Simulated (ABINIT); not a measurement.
# LiTaO3 (R3c): G0W0 with ABINIT, start to end, part 3 of 3

How does a plane-wave GW calculation on LiTaO3 (R3c) run from the first input to the gap?

ABINIT 10.8.3; LDA and many-body steps on it, plane waves. Known limits of the many-body steps: not at the basis limit; no spin-orbit coupling; coarse k mesh.

So far. Step 4 (Empty states on the mesh, 2×2×2 mesh, 114 bands): On this mesh the gap is 3.817 eV. Step 5 (Screening, 2×2×2 mesh, 104 bands, screening to 106.1 eV): Local fields lower ε∞ by 7 %. On a Γ-centred mesh this coarse the value itself is usually too large, while a short band sum pulls it down.

## Step 6: Self-energy, 2×2×2 mesh, 104 bands, screening to 106.1 eV

The self-energy is evaluated for the states that the input lists, and the levels follow from it, in one-shot runs by the linearised quasiparticle equation.

This step: G0W0 on LDA, plane waves, norm-conserving pseudopotentials.

The input, run.abi:

```
acell 3*1.0 Angstrom
rprim 
  2.576999999999 1.487831643701 4.594333333300
  -2.576999999999 1.487831643701 4.594333333300
  -0.000000000000 -2.975663287402 4.594333333300
ntypat 3
znucl 3 73 8
natom 10
typat 1 1 2 2 3 3 3 3 3 3
xred 
  0.280800000000 0.280800000000 0.280800000000
  0.780800000000 0.780800000000 0.780800000000
  0.000900000000 0.000900000000 0.000900000000
  0.500900000000 0.500900000000 0.500900000000
  0.119270000000 0.363700000000 0.726430000000
  0.726430000000 0.119270000000 0.363700000000
  0.363700000000 0.726430000000 0.119270000000
  0.226430000000 0.863700000000 0.619270000000
  0.863700000000 0.619270000000 0.226430000000
  0.619270000000 0.226430000000 0.863700000000
pp_dirpath "pseudos"
pseudos "Li.upf, Ta.upf, O.upf"
ecut 36
ngkpt 2 2 2
nshiftk 1
shiftk 0 0 0
kptopt 1
chksymbreak 0
istwfk *1
occopt 1
irdwfk 1
optdriver 4
nband 104
gwcalctyp 0
ecutsigx 36
symsigma 1
nkptgw 1
kptgw 
  0.0000000000 0.0000000000 0.0000000000
bdgw 
  33 36
ecuteps 3.9
irdscr 1
ppmodel 1
indata_prefix "in"
outdata_prefix "out"
tmpdata_prefix "tmp"
```

Run with:

```bash
OMP_NUM_THREADS=1 mpirun -n 4 abinit run.abi > log
```

Numbers of over 12 decimals in the logs are rounded to 6 here.

The log of the run:

```text
.Version 10.8.3 of ABINIT. v10.8.2 released Aug 2026.

 Symmetries : space group R3 c (#161); Bravais hR (rhombohedral)
[... echo of the input left out ...]
== DATASET  1 ==================================================================
-   mpi_nproc: 4, omp_nthreads: 1 (-1 if OMP is not activated)

--- !DatasetInfo
iteration_state: {dtset: 1, }
dimensions: {natom: 10, nkpt: 4, mband: 104, nsppol: 1, nspinor: 1, nspden: 1, mpw: 7372, }
cutoff_energies: {ecut:  36.0, pawecutdg:  -1.0, }
electrons: {nelect:   6.80000000E+01, charge:   0.00000000E+00, occopt:   1.00000000E+00, tsmear:   1.00000000E-02, }

 SIGMA: Calculation of the GW corrections

 Based on a program developped by R.W. Godby, V. Olevano, G. Onida, and L. Reining.
 Incorporated in ABINIT by V. Olevano, G.-M. Rignanese, and M. Torrent.
.Using double precision arithmetic ; gwpc =  8

[... cell and pseudopotentials left out ...]
--------------------------------------------------------------------------------

 ==== K-mesh for the wavefunctions ====
 Number of points in the irreducible wedge :     4
[... list of points left out ...]
 Together with  6 symmetry operations and time-reversal symmetry
 yields     8 points in the full Brillouin Zone.

 ==== Q-mesh for screening function ====
 Number of points in the irreducible wedge :     4
[... list of points left out ...]
 Together with  6 symmetry operations and time-reversal symmetry
 yields     8 points in the full Brillouin Zone.

 vcoul_init : cutoff-mode = AUXILIARY_FUNCTION
 q-points for optical limit:   1
     1)      0.000010    0.000020    0.000030
 setmesh: FFT mesh size selected  =    60x   60x   60
          total number of points  =       216000

 Number of electrons calculated from density =   68.0000; Expected =   68.0000
 average of density, n =  0.095339
 r_s =    1.3579
 omega_plasma =   29.7845 [eV]

 === KS Band Gaps ===
  >>>> For spin  1
   Minimum direct gap =   3.8169 [eV], located at k-point      :   0.0000  0.0000  0.0000
   Fundamental gap    =   3.8169 [eV], Top of valence bands at :   0.0000  0.0000  0.0000
                                       Bottom of conduction at :   0.0000  0.0000  0.0000
 SIGMA fundamental parameters:
 PLASMON POLE MODEL  1
 number of plane-waves for SigmaX                 7325
 number of plane-waves for SigmaC and W            277
 number of plane-waves for wavefunctions          7325
 number of bands                                   104
 number of independent spin polarizations            1
 number of spinorial components                      1
 number of k-points in IBZ                           4
 number of q-points in IBZ                           4
 number of symmetry operations                       6
 number of k-points in BZ                            8
 number of q-points in BZ                            8
 number of frequencies for dSigma/dE                 9
 frequency step for dSigma/dE [eV]                0.25
 number of omega for Sigma on real axis              0
 max omega for Sigma on real axis  [eV]           0.00
 zcut for avoiding poles [eV]                     0.10

 EPSILON^-1 parameters (SCR file):
 dimension of the eps^-1 matrix on file            277
 dimension of the eps^-1 matrix used               277
 number of plane-waves for wavefunctions          7325
 number of bands                                   104
 number of q-points in IBZ                           4
 number of frequencies                               2
 number of real frequencies                          1
 number of imag frequencies                          1

 matrix elements of self-energy operator (all in [eV])

 Perturbative Calculation

--- !SelfEnergy_ee
iteration_state: {dtset: 1, }
kpoint     : [   0.000,    0.000,    0.000, ]
spin       : 1
KS_gap     :    3.817
QP_gap     :    5.889
Delta_QP_KS:    2.072
data: !SigmaeeData |
     Band     E0 <VxcDFT>   SigX SigC(E0)      Z dSigC/dE  Sig(E)    E-E0       E
       33   3.889 -19.702 -24.396   4.918   0.785  -0.274 -19.526   0.176   4.065
       34   3.889 -19.702 -24.396   4.918   0.785  -0.274 -19.526   0.176   4.065
       35   7.706 -15.956  -9.774  -3.485   0.834  -0.199 -13.708   2.248   9.954
       36   7.706 -15.956  -9.774  -3.485   0.834  -0.199 -13.708   2.248   9.954

== END DATASET(S) ==============================================================
================================================================================

 -outvars: echo values of variables after computation  --------
           etotal      0.0000000000E+00
            nband         104
             nkpt           4
          spgroup         161
 [... the other variables as echoed above ...]

 Calculation completed.
```

Wall time 5.6 s (4 MPI ranks of Arm Neoverse V1, shared host); peak memory 0.84 GiB.

This step gave:

```yaml
g0w0_gap_on_the_points_computed: 5.889 eV
starting_gap_on_the_mesh: 3.817 eV
k_of_the_valence_top: 0, 0, 0
k_of_the_conduction_bottom: 0, 0, 0
z_at_the_valence_top: 0.785
z_at_the_conduction_bottom: 0.834
least_direct_g0w0_gap_on_the_computed_points: 5.889 eV
```

The gap on the mesh goes from 3.82 eV to 5.89 eV, a correction of +2.07 eV. The start differs from the 3.80 eV found before because the two sample other k points.

Limits: finite bands, cutoff and mesh; no spin-orbit coupling; coarse k mesh. v1 is the top filled band, c1 the lowest empty one. The levels before and after the correction (eV, zero at the valence-band top of each column):

```
           conduction bottom  valence top
Kohn-Sham               3.82         0.00
     G0W0               5.89         0.00
```

```
             level  energy (eV)
Kohn-Sham  Γ v2-v1        0.000
Kohn-Sham  Γ c1-c2        3.817
     G0W0  Γ v2-v1        0.000
     G0W0  Γ c1-c2        5.889
```

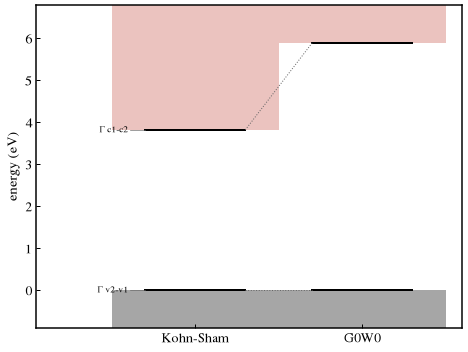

Levels before and after the correction. Shaded: valence and conduction bands.

## Step 7: Where the time went

Times are wall times on 4 MPI ranks of Arm Neoverse V1, shared host, good to a factor of about two.

```csv
step,time,share,memory (GiB)
ground state,3.3 min,55 %,0.59
bands along the symmetry lines,80 s,22 %,0.47
empty states on the mesh,38 s,10 %,0.41
screening,41 s,11 %,1.7
self-energy,5.6 s,2 %,0.84
```

## Step 8: Summary of results

| Property | Result |
| --- | --- |
| LDA gap | 3.80 eV, indirect (only 21 meV under the direct gap) |
| G0W0 gap on the mesh | 5.89 eV |
| G0W0 gap over the zone (rigid shift) | 5.87 eV |
| GW settings | 2×2×2 mesh, 104 bands, screening to 106.1 eV, Godby-Needs plasmon pole |
| known limits | not at the basis limit; no spin-orbit coupling; coarse k mesh |

G0W0 moves the gap on the mesh from 3.82 eV to 5.89 eV (+2.07 eV), with Z of 0.79 and 0.83 at the edges. The mesh misses the band edges by 0.02 eV in all; a rigid shift gives 5.87 eV for the zone. Local fields lower the RPA ε∞ on this mesh from 5.67 to 5.26; a Γ-centred mesh this coarse tends to raise both, most where the direct gap is narrow, while a short band sum lowers them. Only 1 of the mesh's irreducible points was corrected, so a valley elsewhere could overtake. The dearest step here is «ground state». Bands and cutoff are finite, so the gap is not at the basis limit. The miss can reach some tenths of an eV and take either sign; the mesh is an error of its own. In the G0W0 run levels were corrected at 1 k point alone, so a gap called «on the mesh» is the least over those, and an edge elsewhere would be missed. The 2×2×2 mesh is coarse for this cell, which bears on the long-range parts of exchange and screening. The many-body steps are scalar-relativistic: spin-orbit coupling is not in them.

[Paths, hosts, dates, memory and timing lines, banners, echoed tables and standing remarks are left out of the program output.]

[Logs are printed without paths, hosts, clocks, repeated set-up lines and the standing remarks that a program may print on its own settings, such as how far it seeks lower states.]

[Runs of the session that timed out or met a known fault of the program may be left out.]

[Hosts, paths, dates, database ids (printed as entryN), source tags and the programs' standing remarks are cut or masked in the printed files.]

[G0W0 gaps are taken among the corrected bands and points alone; a level outside them can change the order at an edge.]

[Where the unnamed code stands beside ABINIT at settings called matched, ABINIT's density can come from a denser mesh and the files from another edition; pairs whose starting gaps differed by over 0.03 eV were left out, so agreement reads better than it is.]
